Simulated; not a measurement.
# Molecular dynamics, with input and output: C$_{2}$H$_{5}$BClFO (part 1 of 2)

- system: C$_{2}$H$_{5}$BClFO, SMILES CC(Cl)OBF
- method: RKS r2SCAN-d3bjatm/6-31G*

The geometry comes from this level: PBE0-D4/def2-TZVP. Figures and captions count atoms from 1; the log counts them from 0 in places.

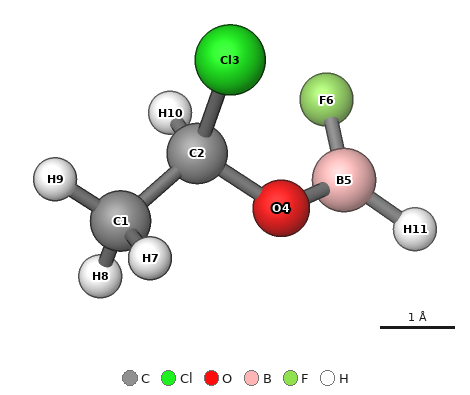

Figure 1. The structure as given in the input (ball-and-stick view, seen at a tilt; atoms are numbered from 1 in the order of the input). Bond lengths as drawn: B–F 1.33 Å, B–H 1.19 Å, B–O 1.35 Å, C–C 1.50 Å, C–Cl 1.80 Å, C–H 1.09 Å and C–O 1.40 Å.

Summary

```json
{"quantity": "outcome", "value": "finished"}
{"quantity": "mean temperature over the second half", "value": "249 K"}
{"quantity": "trajectory", "value": "50 steps, 50 fs"}
{"quantity": "ensemble", "value": "nvt_langevin"}
{"quantity": "temperature in the input", "value": "500 K"}
{"quantity": "time step", "value": "1 fs"}
{"quantity": "potential energy (last step)", "value": "−20115.5593 eV"}
{"quantity": "mean-field energy (last step)", "value": "−20115.4953 eV"}
{"quantity": "dispersion energy (last step)", "value": "−0.0640 eV"}
{"quantity": "SCF solution under orbital rotations (last step)", "value": "stable"}
{"quantity": "largest force (length of the vector) (last step)", "value": "2.560 eV/Å"}
{"quantity": "dipole moment (last step)", "value": "1.99 D"}
{"quantity": "hardware", "value": "4 threads of Intel Xeon @ 2.50GHz, 15 GiB of memory available, shared host"}
{"quantity": "wall time", "value": "1.8 min (CPU time 6.9 min)"}
{"quantity": "peak memory", "value": "0.26 GiB"}
```

Remarks

So short a trajectory is not equilibrated. The logged temperature at the start can lie below the typed one, since it is counted over all degrees of freedom. The temperature stays far from the 500 K of the thermostat over the second half: the run isn't equilibrated.

Input file
```yaml
crystal:
  periodic: [false, false, false]
  atoms:
    - {symbol: C, position_ang: [0.277585, -0.790627, 1.394738]}
    - {symbol: C, position_ang: [0.302944, 0.239824, 0.303086]}
    - {symbol: Cl, position_ang: [1.983597, 0.820249, 0.037777]}
    - {symbol: O, position_ang: [-0.180971, -0.327547, -0.881588]}
    - {symbol: B, position_ang: [-0.766326, 0.412306, -1.848746]}
    - {symbol: F, position_ang: [-0.941329, 1.717497, -1.690680]}
    - {symbol: H, position_ang: [0.879978, -1.653016, 1.108327]}
    - {symbol: H, position_ang: [-0.752605, -1.115928, 1.556744]}
    - {symbol: H, position_ang: [0.669173, -0.370728, 2.320657]}
    - {symbol: H, position_ang: [-0.261102, 1.136307, 0.561502]}
    - {symbol: H, position_ang: [-1.145547, -0.125338, -2.841317]}
basis:
  gaussian: {orbitals: "6-31G*"}
hamiltonian: {xc: {name: r2SCAN}, dispersion: d3bjatm}
md: {timestep: 1 fs, n_steps: 50, ensemble: nvt_langevin, temperature: 500, initial_velocities: maxwell_boltzmann, friction: 0.01, seed: 4}
```

Run as:
```bash
dft run in.yaml --threads 4 --pin off --events-out ev --progress --plain --max-ram 10444MiB
```

What the program printed
```
Functional definition: r2SCAN
  name "r2SCAN"
  cite "Furness, Kaplan, Ning, Perdew & Sun, J. Phys. Chem. Lett. 11, 8208 (2020) doi:10.1021/acs.jpclett.0c02405"
  cite "Furness, Kaplan, Ning, Perdew & Sun, J. Phys. Chem. Lett. 11, 9248 (2020) doi:10.1021/acs.jpclett.0c03077"
  parent r2scan
  parameter k0 = 0.174
  parameter k1 = 0.065
  parameter a1 = 4.9479
  exchange = r2scan_x(k0 = k0, k1 = k1, a1 = a1)
  correlation = r2scan_c
1185 factors; their error is unknown
mean field evaluation 1: about -20110.6282 eV, gradient 5.3e1 eV
mean field evaluation 2: about -20103.7420 eV, gradient 7.9e1 eV
mean field evaluation 4: about -20115.9663 eV, gradient 3.8e0 eV
mean field evaluation 8: about -20115.9183 eV, gradient 3.5e-1 eV
mean field evaluation 16: about -20115.9185 eV, gradient 2.2e-4 eV
mean field -20115.91848533 eV, -739.2463692765 hartree, gradient 1.3e-5 eV, S^2 0.000000; 0 other end points of the search recorded, 0 dependent functions left out
the calculation of the forces begins
reference -20115.91849253 eV, -739.2463695411 hartree; 28, 28 occupied and 76, 76 virtual orbitals, 1185 factors
md step     0: t =     0.00 fs  T =   454.5 K  F+E_penalty+E_count = -20115.98217599 eV  E_kin = 0.646300 eV  (31 SCF iters)
these checks for a lower state are left out or cut short: starts, cluster_reference, orbital_swaps, neighbouring_geometries, increment
1185 factors; their error is unknown
mean field -20115.83019223 eV, -739.2431245650 hartree, gradient 2.2e-5 eV, S^2 0.000000; 0 other end points of the search recorded, 0 dependent functions left out
the calculation of the forces begins
reference -20115.83019945 eV, -739.2431248303 hartree; 28, 28 occupied and 76, 76 virtual orbitals, 1185 factors
md step     1: t =     1.00 fs  T =   393.8 K  F+E_penalty+E_count = -20115.89385053 eV  E_kin = 0.559915 eV  (30 SCF iters, 3 dispersion substeps)
[... from here on the SCF iterations and repeated set-up lines of each step are left out, up to the last step ...]
md step     2: t =     2.00 fs  T =   284.9 K  F+E_penalty+E_count = -20115.74085466 eV  E_kin = 0.405133 eV  (32 SCF iters, 3 dispersion substeps)
md step     3: t =     3.00 fs  T =   242.8 K  F+E_penalty+E_count = -20115.68011234 eV  E_kin = 0.345181 eV  (32 SCF iters, 3 dispersion substeps)
md step     4: t =     4.00 fs  T =   230.6 K  F+E_penalty+E_count = -20115.70408984 eV  E_kin = 0.327946 eV  (31 SCF iters, 3 dispersion substeps)
md step     5: t =     5.00 fs  T =   245.1 K  F+E_penalty+E_count = -20115.72628712 eV  E_kin = 0.348510 eV  (31 SCF iters, 3 dispersion substeps)
md step     6: t =     6.00 fs  T =   214.4 K  F+E_penalty+E_count = -20115.67966856 eV  E_kin = 0.304889 eV  (32 SCF iters, 3 dispersion substeps)
md step     7: t =     7.00 fs  T =   132.7 K  F+E_penalty+E_count = -20115.57114251 eV  E_kin = 0.188640 eV  (32 SCF iters, 3 dispersion substeps)
md step     8: t =     8.00 fs  T =   105.0 K  F+E_penalty+E_count = -20115.51688596 eV  E_kin = 0.149320 eV  (32 SCF iters, 3 dispersion substeps)
md step     9: t =     9.00 fs  T =   164.6 K  F+E_penalty+E_count = -20115.59842872 eV  E_kin = 0.234088 eV  (33 SCF iters, 3 dispersion substeps)
md step    10: t =    10.00 fs  T =   241.9 K  F+E_penalty+E_count = -20115.71191262 eV  E_kin = 0.344011 eV  (30 SCF iters, 3 dispersion substeps)
md step    11: t =    11.00 fs  T =   245.5 K  F+E_penalty+E_count = -20115.71818490 eV  E_kin = 0.349000 eV  (31 SCF iters, 3 dispersion substeps)
md step    12: t =    12.00 fs  T =   200.9 K  F+E_penalty+E_count = -20115.66406969 eV  E_kin = 0.285722 eV  (32 SCF iters, 3 dispersion substeps)
md step    13: t =    13.00 fs  T =   210.5 K  F+E_penalty+E_count = -20115.66740182 eV  E_kin = 0.299344 eV  (33 SCF iters, 3 dispersion substeps)
md step    14: t =    14.00 fs  T =   292.6 K  F+E_penalty+E_count = -20115.74137252 eV  E_kin = 0.416097 eV  (31 SCF iters, 3 dispersion substeps)
md step    15: t =    15.00 fs  T =   341.2 K  F+E_penalty+E_count = -20115.78928242 eV  E_kin = 0.485140 eV  (31 SCF iters, 3 dispersion substeps)
md step    16: t =    16.00 fs  T =   332.4 K  F+E_penalty+E_count = -20115.74726373 eV  E_kin = 0.472562 eV  (32 SCF iters, 3 dispersion substeps)
md step    17: t =    17.00 fs  T =   241.8 K  F+E_penalty+E_count = -20115.64018731 eV  E_kin = 0.343835 eV  (32 SCF iters, 3 dispersion substeps)
md step    18: t =    18.00 fs  T =   217.7 K  F+E_penalty+E_count = -20115.56023727 eV  E_kin = 0.309492 eV  (32 SCF iters, 3 dispersion substeps)
md step    19: t =    19.00 fs  T =   220.7 K  F+E_penalty+E_count = -20115.58703681 eV  E_kin = 0.313789 eV  (50 SCF iters, 3 dispersion substeps)
md step    20: t =    20.00 fs  T =   271.1 K  F+E_penalty+E_count = -20115.68604199 eV  E_kin = 0.385404 eV  (33 SCF iters, 3 dispersion substeps)
md step    21: t =    21.00 fs  T =   283.2 K  F+E_penalty+E_count = -20115.73408781 eV  E_kin = 0.402676 eV  (31 SCF iters, 3 dispersion substeps)
md step    22: t =    22.00 fs  T =   257.4 K  F+E_penalty+E_count = -20115.67424564 eV  E_kin = 0.366043 eV  (32 SCF iters, 3 dispersion substeps)
md step    23: t =    23.00 fs  T =   197.9 K  F+E_penalty+E_count = -20115.58468035 eV  E_kin = 0.281321 eV  (33 SCF iters, 3 dispersion substeps)
md step    24: t =    24.00 fs  T =   224.5 K  F+E_penalty+E_count = -20115.59383687 eV  E_kin = 0.319145 eV  (33 SCF iters, 3 dispersion substeps)
md step    25: t =    25.00 fs  T =   271.1 K  F+E_penalty+E_count = -20115.67716537 eV  E_kin = 0.385492 eV  (32 SCF iters, 3 dispersion substeps)
md step    26: t =    26.00 fs  T =   323.1 K  F+E_penalty+E_count = -20115.72415770 eV  E_kin = 0.459405 eV  (32 SCF iters, 3 dispersion substeps)
md step    27: t =    27.00 fs  T =   325.7 K  F+E_penalty+E_count = -20115.70087057 eV  E_kin = 0.463120 eV  (32 SCF iters, 3 dispersion substeps)
md step    28: t =    28.00 fs  T =   255.4 K  F+E_penalty+E_count = -20115.63805601 eV  E_kin = 0.363093 eV  (32 SCF iters, 3 dispersion substeps)
md step    29: t =    29.00 fs  T =   213.9 K  F+E_penalty+E_count = -20115.59443086 eV  E_kin = 0.304206 eV  (32 SCF iters, 3 dispersion substeps)
md step    30: t =    30.00 fs  T =   209.8 K  F+E_penalty+E_count = -20115.60320936 eV  E_kin = 0.298370 eV  (32 SCF iters, 3 dispersion substeps)
md step    31: t =    31.00 fs  T =   250.3 K  F+E_penalty+E_count = -20115.64914542 eV  E_kin = 0.355857 eV  (32 SCF iters, 3 dispersion substeps)
md step    32: t =    32.00 fs  T =   220.0 K  F+E_penalty+E_count = -20115.65734753 eV  E_kin = 0.312861 eV  (32 SCF iters, 3 dispersion substeps)
md step    33: t =    33.00 fs  T =   199.1 K  F+E_penalty+E_count = -20115.60791903 eV  E_kin = 0.283128 eV  (32 SCF iters, 3 dispersion substeps)
md step    34: t =    34.00 fs  T =   168.2 K  F+E_penalty+E_count = -20115.57471248 eV  E_kin = 0.239088 eV  (31 SCF iters, 3 dispersion substeps)
md step    35: t =    35.00 fs  T =   211.0 K  F+E_penalty+E_count = -20115.62696182 eV  E_kin = 0.300026 eV  (31 SCF iters, 3 dispersion substeps)
md step    36: t =    36.00 fs  T =   282.5 K  F+E_penalty+E_count = -20115.70811021 eV  E_kin = 0.401614 eV  (32 SCF iters, 3 dispersion substeps)
md step    37: t =    37.00 fs  T =   326.5 K  F+E_penalty+E_count = -20115.74560724 eV  E_kin = 0.464185 eV  (31 SCF iters, 3 dispersion substeps)
md step    38: t =    38.00 fs  T =   312.6 K  F+E_penalty+E_count = -20115.73491496 eV  E_kin = 0.444482 eV  (32 SCF iters, 3 dispersion substeps)
md step    39: t =    39.00 fs  T =   279.8 K  F+E_penalty+E_count = -20115.70974734 eV  E_kin = 0.397801 eV  (32 SCF iters, 3 dispersion substeps)
md step    40: t =    40.00 fs  T =   281.0 K  F+E_penalty+E_count = -20115.72550920 eV  E_kin = 0.399568 eV  (31 SCF iters, 3 dispersion substeps)
md step    41: t =    41.00 fs  T =   330.9 K  F+E_penalty+E_count = -20115.79042677 eV  E_kin = 0.470538 eV  (32 SCF iters, 3 dispersion substeps)
md step    42: t =    42.00 fs  T =   366.6 K  F+E_penalty+E_count = -20115.83734267 eV  E_kin = 0.521290 eV  (31 SCF iters, 3 dispersion substeps)
md step    43: t =    43.00 fs  T =   279.4 K  F+E_penalty+E_count = -20115.78545856 eV  E_kin = 0.397205 eV  (32 SCF iters, 3 dispersion substeps)
md step    44: t =    44.00 fs  T =   219.1 K  F+E_penalty+E_count = -20115.66763675 eV  E_kin = 0.311511 eV  (32 SCF iters, 3 dispersion substeps)
md step    45: t =    45.00 fs  T =   210.9 K  F+E_penalty+E_count = -20115.63717238 eV  E_kin = 0.299900 eV  (33 SCF iters, 3 dispersion substeps)
md step    46: t =    46.00 fs  T =   240.6 K  F+E_penalty+E_count = -20115.69766644 eV  E_kin = 0.342145 eV  (31 SCF iters, 3 dispersion substeps)
md step    47: t =    47.00 fs  T =   223.8 K  F+E_penalty+E_count = -20115.71391023 eV  E_kin = 0.318283 eV  (32 SCF iters, 3 dispersion substeps)
md step    48: t =    48.00 fs  T =   196.0 K  F+E_penalty+E_count = -20115.66318502 eV  E_kin = 0.278710 eV  (32 SCF iters, 3 dispersion substeps)
md step    49: t =    49.00 fs  T =   151.0 K  F+E_penalty+E_count = -20115.58711417 eV  E_kin = 0.214666 eV  (32 SCF iters, 3 dispersion substeps)
these checks for a lower state are left out or cut short: starts, cluster_reference, orbital_swaps, neighbouring_geometries, increment
1185 factors; their error is unknown
mean field -20115.49528646 eV, -739.2308170049 hartree, gradient 2.1e-5 eV, S^2 0.000000; 0 other end points of the search recorded, 0 dependent functions left out
the calculation of the forces begins
reference -20115.49529370 eV, -739.2308172711 hartree; 28, 28 occupied and 76, 76 virtual orbitals, 1185 factors
1185 factors; their error is unknown
mean field evaluation 416: about -20115.4953 eV, gradient 2.6e-3 eV
mean field -20115.49528646 eV, -739.2308170049 hartree, gradient 2.1e-5 eV, S^2 0.000000; 1 other end points of the search recorded, 0 dependent functions left out
the calculation of the forces begins
reference -20115.49529370 eV, -739.2308172711 hartree; 28, 28 occupied and 76, 76 virtual orbitals, 1185 factors
md step    50: t =    50.00 fs  T =   125.3 K  F+E_penalty+E_count = -20115.55927814 eV  E_kin = 0.178150 eV  (52 SCF iters, 3 dispersion substeps)
```

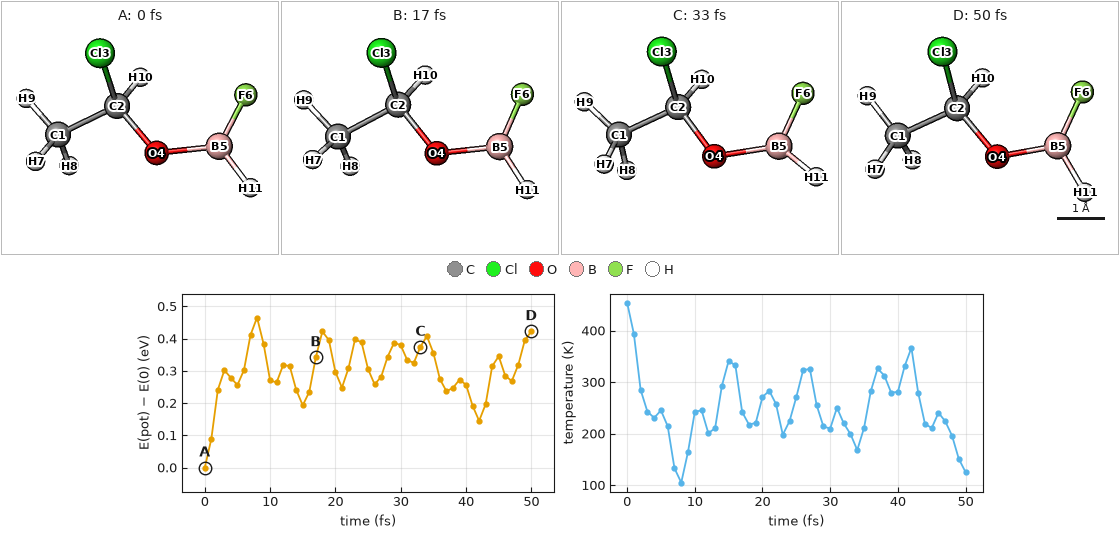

Figure 2. Frames of the molecular dynamics (ball-and-stick, seen at a tilt) above the curves, on which the letters mark them. The trajectory kept here has 51 frames over 50 fs. The temperature starts at 455 K, ranges from 105 to 455 K and averages 249 K over the second half. The potential energy ends 0.423 eV above its first value. After an unweighted best fit of the last frame on the first, the root-mean-square displacement is 0.10 Å.

```
Total energy: -20115.55928539 eV, -739.2331689222 hartree
Atom 0 at     0.235509    -0.762185     1.424529 Å, force     1.476721     0.345287     0.218207 eV/Å
Atom 1 at     0.302665     0.172214     0.243957 Å, force    -1.296947     2.102570     0.671564 eV/Å
Atom 2 at     1.987218     0.826326    -0.024191 Å, force    -0.093203    -0.309125    -0.175035 eV/Å
Atom 3 at    -0.215568    -0.470241    -0.900211 Å, force     1.599125    -0.519086     1.620581 eV/Å
Atom 4 at    -0.668372     0.262099    -1.903040 Å, force    -1.588043     1.136612    -0.331917 eV/Å
Atom 5 at    -0.800654     1.602504    -1.781721 Å, force     0.333517    -0.799817    -0.495502 eV/Å
Atom 6 at     0.720541    -1.756422     1.218410 Å, force    -0.190860     1.014907     0.314122 eV/Å
Atom 7 at    -0.804769    -0.904516     1.577406 Å, force    -1.270833    -0.478611     0.353731 eV/Å
Atom 8 at     0.637319    -0.211112     2.323829 Å, force    -0.141278    -0.887435    -0.786492 eV/Å
Atom 9 at    -0.327778     1.152570     0.456962 Å, force     1.232777    -1.919533    -0.384555 eV/Å
Atom 10 at    -1.192484    -0.419179    -2.704801 Å, force    -0.060976     0.314232    -1.004702 eV/Å
Dipole moment:    -0.263388    -0.162576     0.274834 e Å
```

Trajectory as extended XYZ (Å, eV, eV/Å), 19 of the 51 frames kept, from step=0 to step=50
```
11
Properties=species:S:1:pos:R:3:forces:R:3 step=0 time_fs=0.0 energy=-20115.98218 temperature=454.5
C     0.2776   -0.7906    1.3947    0.0057  -0.0939   0.0737
C     0.3029    0.2398    0.3031   -0.2709   0.1571   0.1520
Cl    1.9836    0.8202    0.0378    0.4868   0.1600  -0.0858
O    -0.1810   -0.3275   -0.8816    0.0281  -0.4674  -0.0543
B    -0.7663    0.4123   -1.8487   -0.1146   0.0130  -0.2387
F    -0.9413    1.7175   -1.6907   -0.0175   0.2813   0.0599
H     0.8800   -1.6530    1.1083    0.0725  -0.1159  -0.0419
H    -0.7526   -1.1159    1.5567   -0.1338  -0.0390   0.0073
H     0.6692   -0.3707    2.3207    0.0479   0.0455   0.1269
H    -0.2611    1.1363    0.5615   -0.1024   0.1136   0.0199
H    -1.1455   -0.1253   -2.8413   -0.0018  -0.0542  -0.0191
11
Properties=species:S:1:pos:R:3:forces:R:3 step=3 time_fs=3.0 energy=-20115.68011 temperature=242.8
C     0.2941   -0.7713    1.4010   -2.2977  -3.0415  -1.1459
C     0.2995    0.2337    0.3098    0.7628  -0.3607  -0.0091
Cl    1.9771    0.8248    0.0289    0.7954   0.1591  -0.1427
O    -0.1896   -0.3144   -0.8606   -0.2932  -0.8011  -0.8992
B    -0.7488    0.4067   -1.8767   -0.2636  -0.1347   0.9042
F    -0.9358    1.6932   -1.6793    0.0249   0.9924  -0.0604
H     0.8750   -1.6818    1.0734   -0.3909   0.8478   0.4741
H    -0.8212   -1.1457    1.5371    2.0041   0.7441  -0.2145
H     0.6274   -0.4030    2.3304    0.6241   0.5857   1.1567
H    -0.1866    1.1106    0.6158   -1.1937   1.4509   0.1512
H    -1.2149   -0.0757   -2.8484    0.2278  -0.4420  -0.2144
```
